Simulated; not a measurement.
**LaIn5Co (P4/mmm) as a conductor: channels at the Fermi level**

Wanted: the ballistic conductance of LaIn5Co (P4/mmm) along low-index directions, as a figure of merit for narrow wires.

Method: plane-wave DFT, PBE, PAW files; ballistic transport by layer matching (Landauer), zero bias.

## 1. Starting point

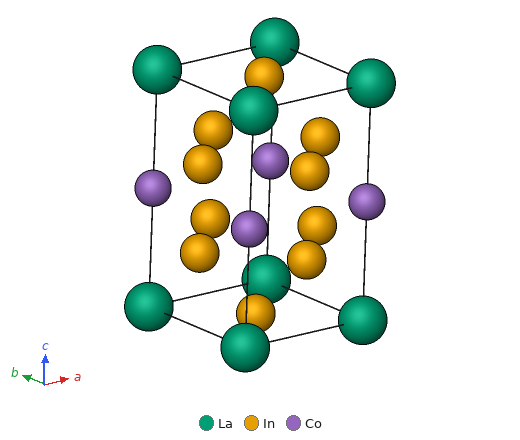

The cell as given, from a free direction (lanthanum teal, indium orange, cobalt purple). Some periodic images of atoms are drawn too.

## 2. The bulk crystal

A single point of the primitive cell comes first: the pressure and the density of states show where the cell and the Fermi level stand.

Input file input.yaml:

```yaml
crystal:
  lattice:
    - [4.63715529, 0.0, 0.0]
    - [0.0, 4.63715529, 0.0]
    - [0.0, 0.0, 7.6401722]
  atoms:
    - { symbol: La, position: [0.0, 0.0, 0.0] }
    - { symbol: In, position: [0.5, 0.5, 0.0] }
    - { symbol: In, position: [0.5, 0.0, 0.68703207] }
    - { symbol: In, position: [0.0, 0.5, 0.31296793] }
    - { symbol: In, position: [0.5, 0.0, 0.31296793] }
    - { symbol: In, position: [0.0, 0.5, 0.68703207] }
    - { symbol: Co, position: [0.0, 0.0, 0.5] }
hamiltonian:
  xc: pbe
scf:
  occupations: { method: methfessel_paxton, width: 0.05 }
kpoints:
  mp_grid: { grid: [9, 9, 6] }
output:
  dos: { projected: false, e_range: [-8, 6], de: 0.05 }
  forces: true
  stress: true
```

Started as:

```
> dft run input.yaml --threads 2 --pin off --max-ram 4096MiB --backend cpu --events-out ev --progress --plain --runs-dir out
```

Numbers of over 12 decimals in the logs are rounded to 6 here.

The log of the run:

```text
Engine: dft, aarch64-unknown-linux-gnu
Pseudopotentials: kind: paw
Pseudopotential: La, paw, valence charge 11, recommended cutoff 420 eV (normal), La.paw
Pseudopotential: In, paw, valence charge 13, recommended cutoff 420 eV (normal), In.paw
Pseudopotential: Co, paw, valence charge 17, recommended cutoff 420 eV (normal), Co.paw
Functional definition: PBE
  parameter kappa = 0.804
  parameter beta = 0.066725
  exchange = pbe_x(kappa = kappa, mu = beta*pi^2/3)
  correlation = pbe_c(beta = beta)
Crystal: 7 atoms, lattice volume = 164.288 Å³
Basis set: ecut = 420 eV, 3209 PW (Γ), exchange–correlation on 64×64×108 points (8 copies of the dense FFT grid, shifted against one another)
Bands: 56, of which v1, the nominal top of the filled ones, is band 47 counted from 1 (46 counted from 0)
Symmetry: 16 space group operations
Space group: P4/mmm (ITA 123), of the structure as read, at distance tolerance 5.5e-5 Å
k-points: 60 of 486
Non-local potential: La, projectors of the file, l = 0: 3, l = 1: 2, l = 2: 2, l = 3: 3
Non-local potential: In, projectors of the file, l = 0: 2, l = 1: 2, l = 2: 2, l = 3: 2
Non-local potential: Co, projectors of the file, l = 0: 3, l = 1: 2, l = 2: 3, l = 3: 1
PAW form: soft (Blöchl's): semilocal exchange-correlation on the pseudo side does not see the compensation charge
PAW one-centre angular grid: La, 590 points (default); XC on 64 Gauss nodes
PAW one-centre angular grid: In, 590 points (default); XC on 64 Gauss nodes
PAW one-centre angular grid: Co, 590 points (default); XC on 64 Gauss nodes
Initial density: superposition of atomic densities (neutral atoms: chi_scale 0, normalization atom), corrected by the library's trained network
Initial wavefunctions: pseudopotential atomic-orbital guess
Functional: x = pbe(κ = 0.804, μ = 0.219515), c = pbe(β = 0.066725)
SCF iter   1: F=—  HF=-39367.452929 eV  |F-HF|=—  |Δ(HF+E_count)|=         —  Δρ=2.68e-3  dr2=2.00e-2  ethr=1.77e-3  ⟨swp⟩=6.6  Hψ=11852  notcnv=0
preconditioner: auto → Kerker (q_TF=auto, 2.481 Å⁻¹)  [metal: Δε(μ)=0.005 eV  Ē_g=12.516 eV  σ=0.050 eV  W_gap=0.09  n_scr=38 (ndim 8)  ℏωp=26.4 eV  f_vac=0.006  D(μ)=1.96/eV (n_scr^D=6)]
SCF iter   2: F=—  HF=-39367.452374 eV  |F-HF|=—  |Δ(HF+E_count)|=   5.56e-4  S|Δr|=    0.00e0  Δρ=1.02e-3  dr2=6.06e-3  ethr=2.15e-5  ⟨swp⟩=2.2  Hψ=6204  notcnv=0  defer=12
SCF iter   3: F=—  HF=-39367.451778 eV  |F-HF|=—  |Δ(HF+E_count)|=   5.96e-4  S|Δr|=    0.00e0  Δρ=4.14e-4  dr2=8.82e-4  ethr=6.52e-6  ⟨swp⟩=2.0  Hψ=3726  notcnv=0  defer=12
SCF iter   4: F=—  HF=-39367.451668 eV  |F-HF|=—  |Δ(HF+E_count)|=   1.10e-4  S|Δr|=    0.00e0  Δρ=1.92e-4  dr2=9.83e-5  ethr=9.48e-7  ⟨swp⟩=2.0  Hψ=5067  notcnv=0  defer=12
SCF iter   5: F=—  HF=-39367.451645 eV  |F-HF|=—  |Δ(HF+E_count)|=   2.25e-5  S|Δr|=    0.00e0  Δρ=4.90e-5  dr2=1.09e-5  ethr=1.06e-7  ⟨swp⟩=2.0  Hψ=4352  notcnv=0  defer=12
SCF iter   6: F=—  HF=-39367.451645 eV  |F-HF|=—  |Δ(HF+E_count)|=   2.43e-7  S|Δr|=    0.00e0  Δρ=3.00e-5  dr2=2.22e-6  ethr=1.17e-8  ⟨swp⟩=2.0  Hψ=4743  notcnv=0  defer=12
SCF iter   7: F=—  HF=-39367.451645 eV  |F-HF|=—  |Δ(HF+E_count)|=   1.55e-7  S|Δr|=    0.00e0  Δρ=1.06e-5  dr2=2.86e-7  ethr=2.38e-9  ⟨swp⟩=2.0  Hψ=5439  notcnv=0  defer=17
SCF iter   8: F=-39367.451645 eV  HF=-39367.451645 eV  |F-HF|=3.59e-8  |Δ(HF+E_count)|=   1.37e-8  S|Δr|=    0.00e0  Δρ=6.49e-6  dr2=7.23e-8  ethr=1.08e-10  ⟨swp⟩=9.9  Hψ=16948  notcnv=0
SCF 1 converged in 8 iterations: F = -39367.451645 eV  dr2 = 7.23e-8
  greatest PAW one-centre occupation: 1.001 electrons in one spin orbital (limit 2), on the Co atom at site 6 (counted from 0), in its partial waves of l = 1
SCF converged after 8 iterations
Stability not checked: this state was not tested for a lower state beside it, because cold or Methfessel-Paxton smearing, or corrected tetrahedra, fill the levels in a way that the test cannot read (fill_not_monotonic; see scf.lower_state_search)
Free energy (F): -39367.451645 eV
Harris-Foulkes:  -39367.451645 eV  (|F-HF|=3.59e-8)
Internal energy: -39367.452008 eV  (E = F + TS)
E sigma→0 (E₀):  -39367.451736 eV
Entropy (-TS):   0.000363 eV (0.052 meV/atom)
Fermi energy:    11.945665 eV
--- Per-component energies (eV) ---
  E_band       = -386.643462
  E_kinetic    = 1863.452296
  E_local      = -10120.706025  (includes V_loc(G=0)·N_el)
  E_nonlocal   = 2386.116375
  E_hartree    = 4202.579497
  E_xc         = -1378.812242
  E_vxc        = -854.337272  (∫ρ·V_xc dr)
  E_paw        = -27703.642390  (= ΣΔE_a)
  E_vpaw       = -2066.347923  (= ΣTr[D̂ρ^β])
  E_aug_tail   = 0.000189  (compensation charges beyond the density's cutoff)
  E_ewald      = -8616.439708
  E_smearing   = 0.000363  (= −TS)
  E_closure    = -0.000000  (closes the sum)
  Σ components = -39367.451645   (vs F -39367.451645, Δ=0.00e0)
--- Forces (eV/Å), atoms counted from 1 ---
  atom   1  La     0.00000000    -0.00000000     0.00000000
  atom   2  In     0.00000000     0.00000000     0.00000000
  atom   3  In     0.00000000     0.00000000     0.13094073
  atom   4  In     0.00000000     0.00000000    -0.13094073
  atom   5  In     0.00000000     0.00000000    -0.13094073
  atom   6  In     0.00000000     0.00000000     0.13094073
  atom   7  Co    -0.00000000     0.00000000     0.00000000
  max |Σ_I F_I| component: 5.55e-17 eV/Å
--- Stress (GPa, compression-positive) ---
        1.539749       0.000000       0.000000
        0.000000       1.539749       0.000000
        0.000000       0.000000       1.808672
  P = ⅓ Tr σ = 1.6294 GPa (16.294 kbar)
--- Band table (eV; the first three rows and the last of 60) ---
  k-point 0: bands = [... 43 lower, 11.0294, 11.1866, 12.5349, 12.5349, 12.8680, 12.9486, 13.1003, 13.2386, ... 5 higher]
  k-point 1: bands = [... 43 lower, 11.0294, 11.4935, 11.9642, 12.4630, 12.4630, 13.2285, 13.4097, 13.4097, ... 5 higher]
  k-point 2: bands = [... 43 lower, 11.0294, 11.3682, 11.8234, 12.3820, 12.3820, 13.5847, 13.6957, 13.6957, ... 5 higher]
  k-point 59: bands = [... 43 lower, 11.0820, 11.0821, 11.1171, 11.1777, 11.3646, 12.5453, 13.4454, 13.4601, ... 5 higher]
```

Wall time 45 s (2 threads of Arm Neoverse N1, shared host); peak memory 0.71 GiB.

Reading the cycles: dr2 is the Hartree energy of the density residual (eV), the measure of convergence; HF is the Harris–Foulkes estimate of the energy, which meets the free energy F at convergence.

This run has no spin polarisation, although Co can carry a moment.

Numbers from this step:

```
free energy             : -39367.4516 eV
energy at zero smearing : -39367.4517 eV
Fermi energy            : 11.95 eV
pressure                : 1.629 GPa
```

The density of states has structure finer than the step of the table below, so its rows give means over 0.5 eV, whole bins alone (the curve runs from -8 to 1.75 eV). Peaks (eV: height): -4.60: 3.75, -4.25: 4.17, -1.55: 14.9, -0.90: 18.2, 1.60: 8.56.

Cut short of the highest computed levels, where the bands run out. Density of states against energy, zero at the Fermi level; means over each step:

| energy (eV) | density of states (states/eV a cell) |
| --- | --- |
| -7.5 | 1.36 |
| -7.0 | 1.25 |
| -6.5 | 2.16 |
| -6.0 | 2.42 |
| -5.5 | 2.01 |
| -5.0 | 1.42 |
| -4.5 | 2.72 |
| -4.0 | 2.53 |
| -3.5 | 1.74 |
| -3.0 | 1.69 |
| -2.5 | 2.67 |
| -2.0 | 4.96 |
| -1.5 | 9.51 |
| -1.0 | 9.28 |
| -0.5 | 4.79 |
| 0.0 | 3.06 |
| 0.5 | 4.12 |
| 1.0 | 3.63 |
| 1.5 | 5.31 |

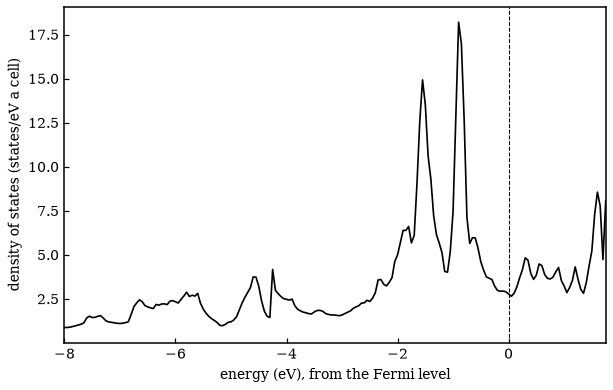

Density of states, plotted against energy.

The pressure of 1.6 GPa shows that this functional would expand the cell, by an amount that the stiffness sets; the lattice is kept as given.

## 3. Current along the normal of (001)

System of this step: LaIn5Co. Symmetry: P4/mmm, No. 123, tetragonal system. The conventional cell has a = 4.637 Å, b = 4.637 Å, c = 7.640 Å, α = 90.00°, β = 90.00°, γ = 90.00°. La has 12 In at 3.28 to 3.33 Å nearest. Nearest to In lie 4 La at 3.28 Å and 8 In at 3.33 Å. Nearest to In lie 2 Co at 2.72 Å and 7 In at 2.86 to 3.33 Å and 2 La at 3.33 Å. Co has 8 In at 2.72 Å nearest. built on the (0 0 1) plane. Farther neighbours are not listed.

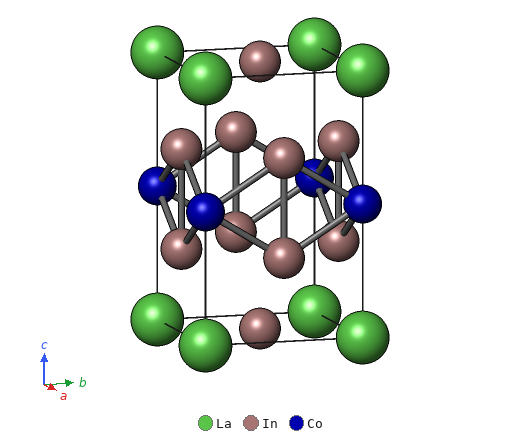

The cell of this step (lanthanum green, indium brown, cobalt blue). Some periodic images of atoms are drawn too.

Input file input.yaml:

```yaml
crystal:
  lattice:
    - [4.63715529, 0.0, 0.0]
    - [0.0, 4.63715529, 0.0]
    - [0.0, 0.0, 7.6401722]
  atoms:
    - { symbol: La, position: [0.0, 0.0, 0.0] }
    - { symbol: In, position: [0.5, 0.5, 0.0] }
    - { symbol: In, position: [0.5, 0.0, 0.31296793] }
    - { symbol: In, position: [0.0, 0.5, 0.31296793] }
    - { symbol: Co, position: [0.0, 0.0, 0.5] }
    - { symbol: In, position: [0.5, 0.0, 0.68703207] }
    - { symbol: In, position: [0.0, 0.5, 0.68703207] }
hamiltonian:
  xc: pbe
scf:
  occupations: { method: methfessel_paxton, width: 0.05 }
kpoints:
  mp_grid: { grid: [9, 9, 5] }
output:
  transmission:
    leads: [[0, 0]]
    kmesh: [16, 16]
    e_range: [-0.27, 0.27]
    de: 0.036
```

The log of the run:

```text
[...]
Crystal: 7 atoms, lattice volume = 164.288 Å³
Basis set: ecut = 420 eV, 3209 PW (Γ)
Bands: 56, of which v1, the nominal top of the filled ones, is band 47 counted from 1 (46 counted from 0)
Symmetry: 16 space group operations
[...]
k-points: 45 of 405
[...]
SCF iter   1: F=—  HF=-39367.455098 eV  |F-HF|=—  |Δ(HF+E_count)|=         —  Δρ=2.43e-3  dr2=1.96e-2  ethr=1.77e-3  ⟨swp⟩=6.6  Hψ=8986  notcnv=0  defer=1
[...]
SCF iter   8: F=-39367.453694 eV  HF=-39367.453694 eV  |F-HF|=5.52e-8  |Δ(HF+E_count)|=   2.54e-8  S|Δr|=    0.00e0  Δρ=7.68e-6  dr2=8.55e-8  ethr=1.08e-10  ⟨swp⟩=8.1  Hψ=8940  notcnv=0
SCF 1 converged in 8 iterations: F = -39367.453694 eV  dr2 = 8.55e-8
[...]
transmission: 50 of 450 steps passed
transmission: 90 of 450 steps passed
[...]
transmission: 450 of 450 steps passed
SCF converged after 8 iterations
[...]
Free energy (F): -39367.453694 eV
[...]
Internal energy: -39367.453687 eV  (E = F + TS)
E sigma→0 (E₀):  -39367.453692 eV
Entropy (-TS):   -0.000007 eV (-0.001 meV/atom)
Fermi energy:    11.910309 eV
[...]
--- Band table (eV; the first three rows and the last of 45) ---
  k-point 0: bands = [... 43 lower, 11.0331, 11.1876, 12.5327, 12.5327, 12.8653, 12.9459, 13.1038, 13.2344, ... 5 higher]
  k-point 1: bands = [... 43 lower, 11.0331, 11.5758, 11.7986, 12.4396, 12.4396, 13.2888, 13.4650, 13.4650, ... 5 higher]
  k-point 2: bands = [... 43 lower, 11.0331, 11.2732, 11.8937, 12.3622, 12.3622, 13.7205, 13.7708, 13.7708, ... 5 higher]
  k-point 44: bands = [... 43 lower, 11.0049, 11.0832, 11.1755, 11.1780, 11.3266, 12.4673, 13.4596, 13.5082, ... 5 higher]
--- Transmission ---
  basis      : 185 plane waves across, 10 finite elements along
  points     : 45, standing for a mesh of 16 x 16
  filling    : by the input's occupations and mesh, since the crystals that have channels conduct as metals do. If one of these is a semiconductor, that mesh has misplaced its level
  energies   : 16 from -0.270000 to 0.270000 eV about the Fermi level, 0.036000 eV apart; the leads are filled to 0.000000 eV, and channels, transmission and decay are at 0.018000 eV
  crystal 0  : In5La1Co1, at the sites [0, 0], period 7.6402 Å: whole cells are its period
    offset         : up to 0.0000 Å between an atom of the period and one for which it stands
    filled         : 31.3 meV under the level at which it is neutral
    channels       : 9.921875e-1 a spin
    conductance    : 3.5121e14 S/m² at 300 K; may be off by some 0.0 % by where its bands' edges are placed, 11.0 % from the k-mesh, 5.2 % from the distance to neutral
    slowest decay  : 0.0156 /Å at (0.3750, 0.2500)
```

Run time: 12 min. Hardware: 2 threads; peak memory 0.69 GiB.

This step gave:

- free energy: -39367.4537 eV
- Fermi energy: 11.91 eV
- cell area: 21.50 Å²
- ballistic conductance of the lead: 3.51e14 S/m²
- estimated errors of the lead's conductance: 0, 11, 5.2 % (band edges, k-mesh, distance from neutral)
- lead conductance per cell: 0.9747 G₀

Per spin. Table of open channels, zone mean, lead by energy, zero at the Fermi level:

| energy (eV) | open channels, zone mean, lead |
| --- | --- |
| -0.270 | 0.922 |
| -0.234 | 0.766 |
| -0.198 | 0.859 |
| -0.162 | 0.828 |
| -0.126 | 0.859 |
| -0.090 | 0.875 |
| -0.054 | 0.953 |
| -0.018 | 0.938 |
| 0.018 | 0.992 |
| 0.054 | 1.10 |
| 0.090 | 1.05 |
| 0.126 | 1.04 |
| 0.162 | 0.906 |
| 0.198 | 0.922 |
| 0.234 | 1.11 |
| 0.270 | 1.22 |

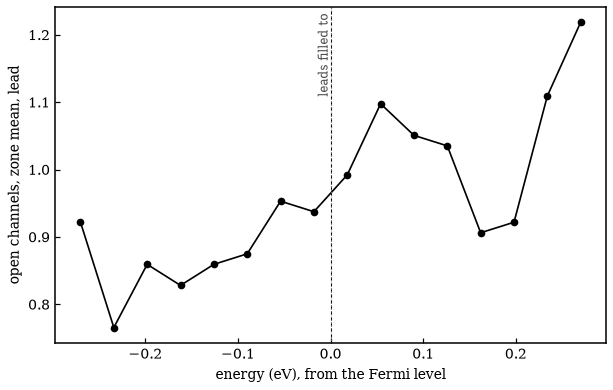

Open channels, zone mean, lead, plotted against energy.

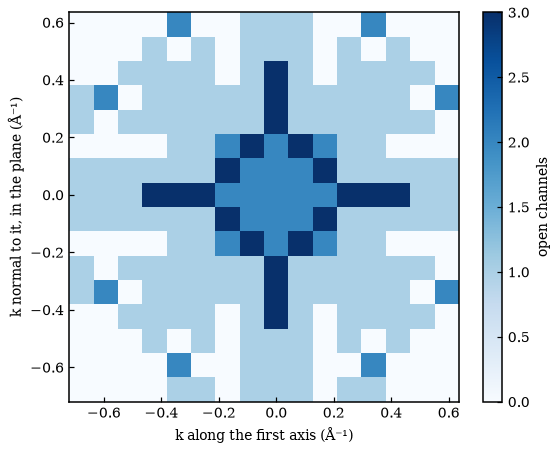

Open channels over k1 and k2. At -0.0180 eV from the Fermi level (the log's summary may quote the solved energy on the other side of it).

K parallel (0, 0); listed up to 1.5 Å⁻¹. Table of Im kz of the slowest decaying states by energy, zero at the Fermi level:

| energy (eV) | decay 1 (Å⁻¹) | decay 2 (Å⁻¹) | decay 3 (Å⁻¹) | decay 4 (Å⁻¹) |
| --- | --- | --- | --- | --- |
| -0.270 | 0.413 | 0.414 | 1.20 | 1.38 |
| -0.234 | 0.410 | 0.417 | 1.19 | 1.37 |
| -0.198 | 0.406 | 0.421 | 1.19 | 1.37 |
| -0.162 | 0.402 | 0.425 | 1.18 | 1.37 |
| -0.126 | 0.397 | 0.428 | 1.18 | 1.37 |
| -0.090 | 0.392 | 0.432 | 1.17 | 1.37 |
| -0.054 | 0.386 | 0.435 | 1.17 | 1.37 |
| -0.018 | 0.381 | 0.438 | 1.17 | 1.37 |
| 0.018 | 0.374 | 0.440 | 1.16 | 1.36 |
| 0.054 | 0.0798 | 0.368 | 0.443 | 1.16 |
| 0.090 | 0.116 | 0.361 | 0.446 | 1.15 |
| 0.126 | 0.145 | 0.353 | 0.448 | 1.15 |
| 0.162 | 0.170 | 0.344 | 0.451 | 1.14 |
| 0.198 | 0.194 | 0.335 | 0.453 | 1.14 |
| 0.234 | 0.217 | 0.325 | 0.456 | 1.13 |
| 0.270 | 0.241 | 0.313 | 0.458 | 1.12 |

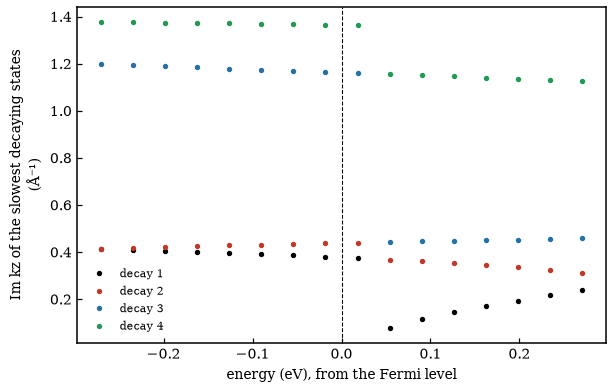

Im kz of the slowest decaying states against energy.

The program's largest error estimate for it is 11 %, from the k-mesh.

By hand: G/A = G0 N/A = 7.748×10⁻⁵ S × 0.9747 / 21.50×10⁻²⁰ m² = 0.351×10¹⁵ S/m², with N the thermal mean of the channels per spin.

[end of part 1 of 2]

[Logs are printed without paths, hosts, clocks, repeated set-up lines and the standing remarks that a program may print on its own settings, such as how far it seeks lower states.]

[Hosts, paths, dates, database ids (printed as entryN), source tags and the programs' standing remarks are cut or masked in the printed files.]
